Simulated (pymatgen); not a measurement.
# EuCuSb: X-ray and neutron lines compared

EuCuSb (space group P6₃/mmc, No. 194); a = 4.474 Å and c = 8.570 Å (computed by DFT). The two patterns below are simulations from the same structure, for Cu Kα radiation (1.5418 Å) and neutrons of 1.909 Å (without magnetic scattering). The axis Q = 4π sin θ/λ doesn’t depend on the wavelength, so lines of the same planes stand at the same place.

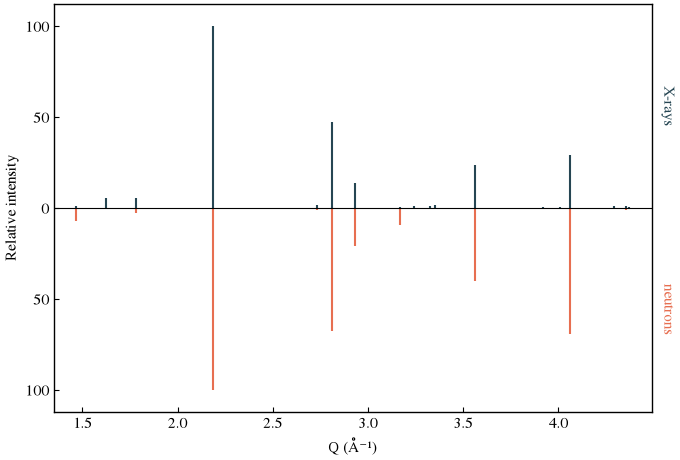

(102), at d = 2.874 Å, is the strongest line with both in the range shown. (114) goes from 29 % with X-rays to 70 % with neutrons. X-rays scatter from electrons, so Eu with 63 of them outweighs Cu with 29, and the atoms' scattering falls off towards high Q. Neutrons scatter from nuclei, without such a fall-off, and with scattering lengths that have nothing to do with the number of electrons: 7.2 fm for Eu, 5.6 fm for Sb and 7.7 fm for Cu. The X-ray pattern was computed with the atoms at rest, the neutron pattern with B factors of 0.5 to 0.6 Å². Both patterns are scaled to their strongest line in the range shown; lines under about 0.5 % are missing.

What the underlying runs cost (pymatgen, EuCuSb), all on 1 thread of Arm Neoverse V1, shared host:

| run | wall time |
| --- | --- |
| X-ray powder pattern | 1.5 s |
| neutron powder pattern | 1.4 s |
